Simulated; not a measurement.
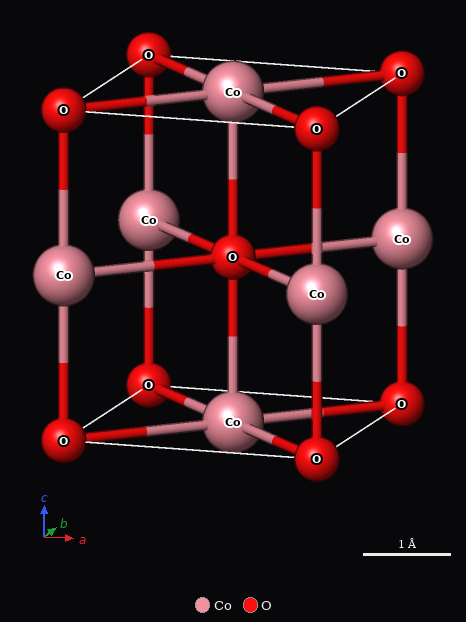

**Figure 1.** The starting structure (ball-and-stick view of the cell 2 times as large as that of the calculation, set on its symmetry axes, seen slightly off an axis). An atom can appear more than once, as a periodic image. Near neighbours in the periodic cell (some may lie outside the picture): Co has 6 O at 1.96 to 2.19 Å; O has 6 Co at 1.96 to 2.19 Å.

## CoO: geometry relaxation (part 1 of 2)

The run: geometry relaxation of CoO (I4/mmm, 2 atoms in the cell). Method and program: DFT PBEsol, scalar-relativistic, plane waves, PAW, spin-polarised.

The structure derives from an entry of the Crystallography Open Database. It belongs to a series of runs on one base structure; here: film's bulk on the substrate's plane, third vector and atoms relaxed. Figures and captions count atoms from 1; the log counts them from 0 in places.

### Input file
```yaml
crystal:
  lattice:
    - [3.0974787948, 0.0, 0.0]
    - [0.0, 3.0974787948, 0.0]
    - [1.5487393974, 1.5487393974, 1.9621562839]
  atoms:
    - { symbol: Co, position: [0.5, 0.5, 0.0], spin: 2.57 }
    - { symbol: O, position: [0.0, 0.0, 0.0], spin: 0.32 }
basis:
  ecutwfc: 420
kpoints:
  mp_grid: { grid: [11, 11, 17] }
hamiltonian:
  xc: pbesol
scf:
  occupations: { method: gaussian, width: 0.1 }
output:
  forces: true
  stress: true
  eigenvalues: true
  populations: true
magnetization:
  spin_polarized: true
relax:
  adjacent_minimum: "off"
  f_tol: 0.01
  max_steps: 50
  cell: { fix: [a, b, gamma], stress_tol: 0.1 }
```

Launch command:
```bash
dft run input.yaml --threads 2 --pin off --max-ram 5120MiB --backend cpu --events-out ev --progress --plain --runs-dir out
```

### The program's output
```
Warning: crystal.symmetry: narrowed to the stabiliser of the k-point mesh — unitary ops 16 → 4; excluded 12 operations that carry a point of the 11×11×17 mesh (shift [0, 0, 0]) off the mesh (the run samples exactly the mesh kpoints.mp_grid names, as under crystal.symmetry.detect: false, and its converged state has the mesh's symmetry, not the crystal's; ε∞, the Born charges and the force constants of a linear response (`dielectric:` by the response, `phonons.method: dfpt`) are averaged over those of the crystal's operations that the state keeps within a tolerance, where `mesh_tensors`, `unaveraged_element` or `gamma_mean_max_change_ev_ang2` stands beside them; a row that `dielectric.field_direction` solves alone is averaged likewise, with nothing beside; a Γ-centred mesh of equal divisions is mapped onto itself by every operation and keeps the whole group, as does a half-shifted one under kpoints.further_shifts: images)
Engine: dft, aarch64-unknown-linux-gnu
Pseudopotentials: kind: paw
Pseudopotential: Co, paw, valence charge 17, recommended cutoff 420 eV (normal), Co.paw
Pseudopotential: O, paw, valence charge 6, recommended cutoff 420 eV (normal), O.paw
Functional definition: PBEsol
  exchange = pbesol_x
  correlation = pbesol_c
Crystal: 2 atoms, lattice volume = 18.826 Å³
Basis set: ecut = 420 eV, 371 PW (Γ), exchange–correlation on 48×48×40 points (8 copies of the dense FFT grid, shifted against one another)
Bands: 17, of which v1, the nominal top of the filled ones, is band 12 counted from 1 (11 counted from 0)
Symmetry: 4 space group operations
k-points: 564 of 2057
Non-local potential: Co, projectors of the file, l = 0: 3, l = 1: 2, l = 2: 3, l = 3: 1
Non-local potential: O, projectors of the file, l = 0: 2, l = 1: 2, l = 2: 1
PAW form: soft (Blöchl's): semilocal exchange-correlation on the pseudo side does not see the compensation charge
PAW frozen core: Co, regenerated for the run's functional, and the local potential with it (the file was generated under x = pbe(κ = 0.804, μ = 0.2195149727645171), c = pbe(β = 0.06672455060314922))
PAW frozen core: O, regenerated for the run's functional, and the local potential with it (the file was generated under x = pbe(κ = 0.804, μ = 0.2195149727645171), c = pbe(β = 0.06672455060314922))
PAW one-centre angular grid: Co, 590 points (default); XC on 64 Gauss nodes
PAW one-centre angular grid: O, 110 points (default); XC on 64 Gauss nodes
Initial density: superposition of atomic densities (chi_scale 0.1, normalization cell, long waves kept (reshape's long-wave potential 0.00 eV rms))
Starting moments: Σ|m| = 2.89 μB on 2 of 2 sites
Initial wavefunctions: pseudopotential atomic-orbital guess
Functional: x = pbesol(κ = 0.804, μ = 0.12345679012345678), c = pbesol(β = 0.046)
SCF iter   1: F=—  HF=-5650.979793 eV  |F-HF|=—  |Δ(HF+E_count)|=         —  Δρ=1.17e-1 (↑9.88e-2 ↓1.17e-1)  dr2=6.56e0  dr2_m=7.30e-2  M=2.532 μB ∫|m|=2.533 μB  β_m=0.30  ethr=3.10e-3  ⟨swp⟩=5.2  Hψ=81366  notcnv=0
Mixer restart at iter 1: flushing history
preconditioner: auto → none  [metal: Δε(μ)=0.001 eV  Ē_g=13.496 eV  σ=0.100 eV  W_gap=0.00  n_scr=8 (ndim 8)  ℏωp=33.1 eV  f_vac=0.000  D(μ)=3.89/eV (n_scr^D=62)  sad-step TF]
SCF iter   2: F=—  HF=-5651.055553 eV  |F-HF|=—  |Δ(HF+E_count)|=   7.58e-2  Δρ=5.43e-2 (↑4.05e-2 ↓5.43e-2)  dr2=1.45e0  dr2_m=3.57e-2  M=2.569 μB ∫|m|=2.573 μB  β_m=0.40  ethr=3.10e-3  ⟨swp⟩=3.5  Hψ=46993  notcnv=0  defer=666
SCF iter   3: F=—  HF=-5651.595880 eV  |F-HF|=—  |Δ(HF+E_count)|=   5.40e-1  Δρ=2.41e-2 (↑1.77e-2 ↓2.41e-2)  dr2=8.23e-2  dr2_m=1.67e-2  M=2.622 μB ∫|m|=2.631 μB  β_m=0.53  ethr=3.10e-3  ⟨swp⟩=2.7  Hψ=37581  notcnv=0  defer=664
SCF iter   4: F=—  HF=-5652.082857 eV  |F-HF|=—  |Δ(HF+E_count)|=         —  Δρ=2.55e-2 (↑7.73e-3 ↓2.55e-2)  dr2=6.29e-2  dr2_m=2.82e-2  M=2.703 μB ∫|m|=2.716 μB  β_m=0.53  ethr=3.58e-4  ⟨swp⟩=2.0  Hψ=42241  notcnv=0  defer=641
Mixer restart at iter 4: flushing history
SCF iter   5: F=—  HF=-5652.210919 eV  |F-HF|=—  |Δ(HF+E_count)|=   1.28e-1  Δρ=1.20e-2 (↑1.20e-2 ↓8.58e-3)  dr2=2.27e-2  dr2_m=8.40e-3  M=2.695 μB ∫|m|=2.707 μB  β_m=0.54  ethr=2.74e-4  ⟨swp⟩=2.0  Hψ=37742  notcnv=0  defer=641
SCF iter   6: F=—  HF=-5652.233923 eV  |F-HF|=—  |Δ(HF+E_count)|=   2.30e-2  Δρ=1.81e-2 (↑5.07e-3 ↓1.81e-2)  dr2=3.57e-2  dr2_m=1.70e-2  M=2.757 μB ∫|m|=2.771 μB  β_m=0.29  ethr=9.88e-5  ⟨swp⟩=2.0  Hψ=46743  notcnv=0  defer=643
SCF iter   7: F=—  HF=-5652.255726 eV  |F-HF|=—  |Δ(HF+E_count)|=   2.18e-2  Δρ=4.38e-3 (↑3.79e-3 ↓4.38e-3)  dr2=8.87e-4  dr2_m=2.09e-3  M=2.756 μB ∫|m|=2.771 μB  β_m=0.54  ethr=9.88e-5  ⟨swp⟩=2.0  Hψ=33107  notcnv=0  defer=643
SCF iter   8: F=—  HF=-5652.256921 eV  |F-HF|=—  |Δ(HF+E_count)|=   1.19e-3  Δρ=1.74e-3 (↑1.70e-3 ↓1.74e-3)  dr2=2.18e-4  dr2_m=3.38e-4  M=2.775 μB ∫|m|=2.790 μB  β_m=0.59  ethr=3.86e-6  ⟨swp⟩=2.9  Hψ=41933  notcnv=0  defer=635
SCF iter   9: F=—  HF=-5652.256990 eV  |F-HF|=—  |Δ(HF+E_count)|=   6.87e-5  Δρ=5.94e-4 (↑1.45e-4 ↓5.94e-4)  dr2=2.81e-5  dr2_m=1.71e-5  M=2.777 μB ∫|m|=2.792 μB  β_m=0.75  ethr=9.46e-7  ⟨swp⟩=2.3  Hψ=31487  notcnv=0  defer=635
SCF iter  10: F=—  HF=-5652.257015 eV  |F-HF|=—  |Δ(HF+E_count)|=   2.58e-5  Δρ=1.68e-4 (↑8.90e-5 ↓1.68e-4)  dr2=2.12e-6  dr2_m=1.44e-6  M=2.779 μB ∫|m|=2.794 μB  β_m=0.88  ethr=1.22e-7  ⟨swp⟩=2.7  Hψ=32116  notcnv=0  defer=635
SCF iter  11: F=—  HF=-5652.257017 eV  |F-HF|=—  |Δ(HF+E_count)|=   1.69e-6  Δρ=3.60e-5 (↑3.60e-5 ↓2.38e-5)  dr2=1.61e-7  dr2_m=8.30e-8  M=2.779 μB ∫|m|=2.794 μB  β_m=0.88  ethr=9.22e-9  ⟨swp⟩=2.2  Hψ=32226  notcnv=0  defer=635
SCF iter  12: F=—  HF=-5652.257017 eV  |F-HF|=—  |Δ(HF+E_count)|=   3.57e-8  Δρ=6.16e-6 (↑2.31e-6 ↓6.16e-6)  dr2=2.12e-9  dr2_m=1.93e-9  M=2.779 μB ∫|m|=2.794 μB  β_m=0.94  ethr=7.01e-10  ⟨swp⟩=2.2  Hψ=29628  notcnv=0  defer=635
SCF iter  13: F=-5652.257017 eV  HF=-5652.257017 eV  |F-HF|=4.19e-9  |Δ(HF+E_count)|=   3.86e-9  Δρ=6.23e-6 (↑1.79e-6 ↓6.23e-6)  dr2=5.45e-9  dr2_m=1.50e-9  M=2.779 μB ∫|m|=2.794 μB  ethr=9.20e-12  ⟨swp⟩=3.5  Hψ=66701  notcnv=0
SCF 1 converged in 13 iterations: F = -5652.257017 eV  dr2 = 5.45e-9
  greatest PAW one-centre occupation: 1.004 electrons in one spin orbital (limit 2), on the Co atom at site 0 (counted from 0), in its partial waves of l = 1
relax step   1: F+E_penalty+E_count = -5652.25701702 eV  Δ(F+E_penalty+E_count) = +0.000e0 eV  max|allowed force component| = 5.068e-29 eV/Å  Δτ_max = 0.0000 Å  P = -3.689 GPa  Ω = 18.826 Å³  fix = [a, b, gamma]  reactions: a -5.779, b -5.779 GPa; gamma +0.053 GPa/rad  (13 SCF iters, dr2 threshold 1.00e-7 eV, accepted)
Crystal: 2 atoms, lattice volume = 18.831 Å³
Initial density: handed on by an earlier stage of this run
Starting moments: Σ|m| = 2.89 μB on 2 of 2 sites; this step starts from the density that it was given
Initial wavefunctions: those handed on with the density
iter 1 solved again at ethr=1.12e-9 eV; its pass at ethr=3.10e-3 eV (dr2=2.56e-7 eV) is discarded
SCF iter   1: F=—  HF=-5652.257005 eV  |F-HF|=—  |Δ(HF+E_count)|=         —  Δρ=6.48e-5 (↑6.48e-5 ↓6.47e-5)  dr2=2.82e-7  dr2_m=4.94e-7  M=2.779 μB ∫|m|=2.795 μB  β_m=0.65  ethr=1.12e-9  ⟨swp⟩=3.1  Hψ=115967  notcnv=0
preconditioner: auto → none  [metal: Δε(μ)=0.001 eV  Ē_g=13.932 eV  σ=0.100 eV  W_gap=0.00  n_scr=0 (ndim 8)  ℏωp=33.1 eV  f_vac=0.000  D(μ)=3.36/eV (n_scr^D=58)]
SCF iter   2: F=—  HF=-5652.257005 eV  |F-HF|=—  |Δ(HF+E_count)|=   6.85e-7  Δρ=5.72e-5 (↑1.73e-5 ↓5.72e-5)  dr2=3.12e-7  dr2_m=1.80e-7  M=2.780 μB ∫|m|=2.795 μB  β_m=0.62  ethr=1.12e-9  ⟨swp⟩=2.1  Hψ=32229  notcnv=0
SCF iter   3: F=—  HF=-5652.257006 eV  |F-HF|=—  |Δ(HF+E_count)|=   5.18e-7  Δρ=4.42e-5 (↑4.42e-5 ↓1.76e-5)  dr2=1.09e-7  dr2_m=1.32e-7  M=2.780 μB ∫|m|=2.795 μB  β_m=0.66  ethr=1.12e-9  ⟨swp⟩=2.0  Hψ=32712  notcnv=0
SCF iter   4: F=—  HF=-5652.257006 eV  |F-HF|=—  |Δ(HF+E_count)|=   1.79e-7  Δρ=4.91e-5 (↑1.71e-5 ↓4.91e-5)  dr2=2.56e-7  dr2_m=1.63e-7  M=2.780 μB ∫|m|=2.795 μB  β_m=0.83  ethr=4.73e-10  ⟨swp⟩=2.5  Hψ=32316  notcnv=0
SCF iter   5: F=-5652.257006 eV  HF=-5652.257006 eV  |F-HF|=2.70e-8  |Δ(HF+E_count)|=   2.40e-8  Δρ=1.63e-5 (↑2.32e-6 ↓1.63e-5)  dr2=3.27e-8  dr2_m=1.15e-8  M=2.780 μB ∫|m|=2.795 μB  ethr=4.73e-10  ⟨swp⟩=2.1  Hψ=60528  notcnv=0
SCF 2 converged in 5 iterations: F = -5652.257006 eV  dr2 = 3.27e-8
relax step   2: F+E_penalty+E_count = -5652.25700609 eV  Δ(F+E_penalty+E_count) = +1.092e-5 eV  max|allowed force component| = 1.262e-29 eV/Å  Δτ_max = 0.0000 Å  P = -3.759 GPa  Ω = 18.831 Å³  energy of the carried Pulay correction = -2.753e-5 eV  fix = [a, b, gamma]  reactions: a -5.828, b -5.828 GPa; gamma +0.053 GPa/rad  (5 SCF iters, dr2 threshold 2.00e-7 eV, accepted)
[... from here on the SCF iterations and repeated set-up lines of each step are left out, up to the last step ...]
SCF 3 converged in 6 iterations: F = -5652.256931 eV  dr2 = 7.26e-8
relax step   3: F+E_penalty+E_count = -5652.25693131 eV  Δ(F+E_penalty+E_count) = +7.478e-5 eV  max|allowed force component| = 3.846e-29 eV/Å  Δτ_max = 0.0000 Å  P = -4.034 GPa  Ω = 18.853 Å³  energy of the carried Pulay correction = -1.346e-4 eV  fix = [a, b, gamma]  reactions: a -6.022, b -6.022 GPa; gamma +0.052 GPa/rad  (6 SCF iters, dr2 threshold 2.00e-7 eV, accepted)
SCF 4 converged in 8 iterations: F = -5652.256927 eV  dr2 = 3.47e-12
relax step   4: F+E_penalty+E_count = -5652.25692699 eV  Δ(F+E_penalty+E_count) = +4.315e-6 eV  max|allowed force component| = 1.010e-28 eV/Å  Δτ_max = 0.0000 Å  P = -4.067 GPa  Ω = 18.855 Å³  energy of the carried Pulay correction = -1.457e-4 eV  fix = [a, b, gamma]  reactions: a -6.047, b -6.047 GPa; gamma +0.053 GPa/rad  (8 SCF iters, accepted)
SCF 5 converged in 6 iterations: F = -5652.256933 eV  dr2 = 1.07e-9
relax step   5: F+E_penalty+E_count = -5652.25693318 eV  Δ(F+E_penalty+E_count) = -6.184e-6 eV  max|allowed force component| = 2.083e-28 eV/Å  Δτ_max = 0.0000 Å  P = -4.077 GPa  Ω = 18.856 Å³  energy of the carried Pulay correction = -1.481e-4 eV  fix = [a, b, gamma]  reactions: a -6.056, b -6.056 GPa; gamma +0.055 GPa/rad  (6 SCF iters, dr2 threshold 4.53e-8 eV, accepted)
SCF 6 converged in 8 iterations: F = -5652.257060 eV  dr2 = 8.03e-11
relax step   6: F+E_penalty+E_count = -5652.25706036 eV  Δ(F+E_penalty+E_count) = -1.272e-4 eV  max|allowed force component| = 1.420e-29 eV/Å  Δτ_max = 0.0000 Å  P = -4.097 GPa  Ω = 18.853 Å³  energy of the carried Pulay correction = -1.347e-4 eV  fix = [a, b, gamma]  reactions: a -6.100, b -6.100 GPa; gamma +0.077 GPa/rad  (8 SCF iters, dr2 threshold 5.74e-8 eV, accepted)
SCF 7 converged in 8 iterations: F = -5652.257557 eV  dr2 = 9.18e-10
relax step   7: F+E_penalty+E_count = -5652.25755720 eV  Δ(F+E_penalty+E_count) = -4.968e-4 eV  max|allowed force component| = 1.262e-29 eV/Å  Δτ_max = 0.0000 Å  P = -4.130 GPa  Ω = 18.840 Å³  energy of the carried Pulay correction = -6.681e-5 eV  fix = [a, b, gamma]  reactions: a -6.256, b -6.256 GPa; gamma +0.149 GPa/rad  (8 SCF iters, dr2 threshold 9.10e-8 eV, accepted)
SCF 8 converged in 9 iterations: F = -5652.257603 eV  dr2 = 6.76e-10
relax step   8: F+E_penalty+E_count = -5652.25760298 eV  Δ(F+E_penalty+E_count) = -4.578e-5 eV  max|allowed force component| = 1.262e-29 eV/Å  Δτ_max = 0.0000 Å  P = -4.384 GPa  Ω = 18.791 Å³  energy of the carried Pulay correction = +1.727e-4 eV  fix = [a, b, gamma]  (9 SCF iters, dr2 threshold 2.00e-7 eV, rejected (line search))
SCF 9 converged in 11 iterations: F = -5652.257899 eV  dr2 = 7.36e-13
relax step   9: F+E_penalty+E_count = -5652.25789864 eV  Δ(F+E_penalty+E_count) = -3.414e-4 eV  max|allowed force component| = 1.578e-30 eV/Å  Δτ_max = 0.0000 Å  P = -4.380 GPa  Ω = 18.843 Å³  energy of the carried Pulay correction = -8.438e-5 eV  fix = [a, b, gamma]  reactions: a -6.554, b -6.554 GPa; gamma +0.204 GPa/rad  (11 SCF iters, accepted)
SCF 10 converged in 8 iterations: F = -5652.256044 eV  dr2 = 1.09e-7
relax step  10: F+E_penalty+E_count = -5652.25604416 eV  Δ(F+E_penalty+E_count) = +1.854e-3 eV  max|allowed force component| = 1.262e-29 eV/Å  Δτ_max = 0.0000 Å  P = -4.925 GPa  Ω = 18.805 Å³  energy of the carried Pulay correction = +1.018e-4 eV  fix = [a, b, gamma]  (8 SCF iters, dr2 threshold 1.11e-7 eV, rejected (line search))
SCF 11 converged in 11 iterations: F = -5652.258101 eV  dr2 = 3.02e-12
relax step  11: F+E_penalty+E_count = -5652.25810144 eV  Δ(F+E_penalty+E_count) = -2.028e-4 eV  max|allowed force component| = 1.302e-29 eV/Å  Δτ_max = 0.0000 Å  P = -4.511 GPa  Ω = 18.836 Å³  energy of the carried Pulay correction = -5.113e-5 eV  fix = [a, b, gamma]  reactions: a -6.760, b -6.760 GPa; gamma +0.246 GPa/rad  (11 SCF iters, accepted)
SCF 12 converged in 8 iterations: F = -5652.259107 eV  dr2 = 1.23e-11
relax step  12: F+E_penalty+E_count = -5652.25910746 eV  Δ(F+E_penalty+E_count) = -1.006e-3 eV  max|allowed force component| = 3.155e-30 eV/Å  Δτ_max = 0.0000 Å  P = -4.421 GPa  Ω = 18.836 Å³  fix = [a, b, gamma]  reactions: a -6.681, b -6.681 GPa; gamma +0.204 GPa/rad  stress off target by 3.66e-1 GPa on what of the cell is left free  SCF on the basis re-selected at this cell (its energy is not comparable with the rows above)  (8 SCF iters)
SCF 13 converged in 8 iterations: F = -5652.259376 eV  dr2 = 8.15e-9
relax step  13: F+E_penalty+E_count = -5652.25937609 eV  Δ(F+E_penalty+E_count) = -2.686e-4 eV  max|allowed force component| = 1.010e-28 eV/Å  Δτ_max = 0.0000 Å  P = -4.596 GPa  Ω = 18.834 Å³  energy of the carried Pulay correction = +1.926e-5 eV  fix = [a, b, gamma]  reactions: a -6.908, b -6.908 GPa; gamma +0.213 GPa/rad  (8 SCF iters, dr2 threshold 2.00e-7 eV, accepted)
iter 1 solved again at ethr=1.38e-8 eV; its pass at ethr=3.10e-3 eV (dr2=3.16e-6 eV) is discarded
SCF iter   1: F=—  HF=-5652.259314 eV  |F-HF|=—  |Δ(HF+E_count)|=         —  Δρ=2.29e-4 (↑1.92e-4 ↓2.29e-4)  dr2=7.41e-7  dr2_m=1.73e-7  M=2.764 μB ∫|m|=2.780 μB  β_m=0.65  ethr=1.38e-8  ⟨swp⟩=3.1  Hψ=138927  notcnv=0
preconditioner: auto → none  [metal: Δε(μ)=0.001 eV  Ē_g=13.933 eV  σ=0.100 eV  W_gap=0.01  n_scr=0 (ndim 8)  ℏωp=33.1 eV  f_vac=0.000  D(μ)=3.21/eV (n_scr^D=58)]
SCF iter   2: F=—  HF=-5652.259364 eV  |F-HF|=—  |Δ(HF+E_count)|=   5.03e-5  Δρ=8.03e-5 (↑6.74e-5 ↓8.03e-5)  dr2=9.32e-8  dr2_m=2.19e-8  M=2.764 μB ∫|m|=2.780 μB  β_m=0.64  ethr=3.22e-9  ⟨swp⟩=1.0  Hψ=19176  notcnv=0
SCF iter   3: F=—  HF=-5652.259371 eV  |F-HF|=—  |Δ(HF+E_count)|=   7.02e-6  Δρ=5.53e-6 (↑5.53e-6 ↓5.14e-6)  dr2=9.21e-9  dr2_m=1.86e-10  M=2.764 μB ∫|m|=2.780 μB  β_m=0.52  ethr=4.05e-10  ⟨swp⟩=2.4  Hψ=27898  notcnv=0
SCF iter   4: F=—  HF=-5652.259371 eV  |F-HF|=—  |Δ(HF+E_count)|=  2.82e-11  Δρ=1.42e-6 (↑1.00e-6 ↓1.42e-6)  dr2=1.66e-10  dr2_m=1.13e-10  M=2.764 μB ∫|m|=2.780 μB  β_m=0.56  ethr=4.00e-11  ⟨swp⟩=2.6  Hψ=30876  notcnv=0
SCF iter   5: F=—  HF=-5652.259371 eV  |F-HF|=—  |Δ(HF+E_count)|=   1.92e-7  Δρ=6.71e-7 (↑2.82e-7 ↓6.71e-7)  dr2=3.19e-11  dr2_m=2.78e-11  M=2.764 μB ∫|m|=2.780 μB  β_m=0.66  ethr=1.00e-12  ⟨swp⟩=2.5  Hψ=28982  notcnv=0
SCF iter   6: F=-5652.259371 eV  HF=-5652.259371 eV  |F-HF|=4.55e-12  |Δ(HF+E_count)|=  4.64e-11  Δρ=3.65e-7 (↑1.75e-7 ↓3.65e-7)  dr2=7.96e-12  dr2_m=1.17e-11  M=2.764 μB ∫|m|=2.780 μB  ethr=1.00e-12  ⟨swp⟩=2.4  Hψ=58903  notcnv=0
SCF 14 converged in 6 iterations: F = -5652.259371 eV  dr2 = 7.96e-12
relax step  14: F+E_penalty+E_count = -5652.25937119 eV  Δ(F+E_penalty+E_count) = +4.905e-6 eV  max|allowed force component| = 0.000e0 eV/Å  Δτ_max = 0.0000 Å  P = -4.591 GPa  Ω = 18.834 Å³  fix = [a, b, gamma]  reactions: a -6.903, b -6.903 GPa; gamma +0.211 GPa/rad  stress off target by 9.81e-2 GPa on what of the cell is left free  SCF on the basis re-selected at this cell (its energy is not comparable with the rows above)  (6 SCF iters)
```

Time and hardware: the PBEsol cell relaxation behind this (2 atoms in its input) needed 3.6 min on 2 threads of Arm Neoverse V1, with a peak memory of 0.6 GiB. The host was shared, and the program was a development build.
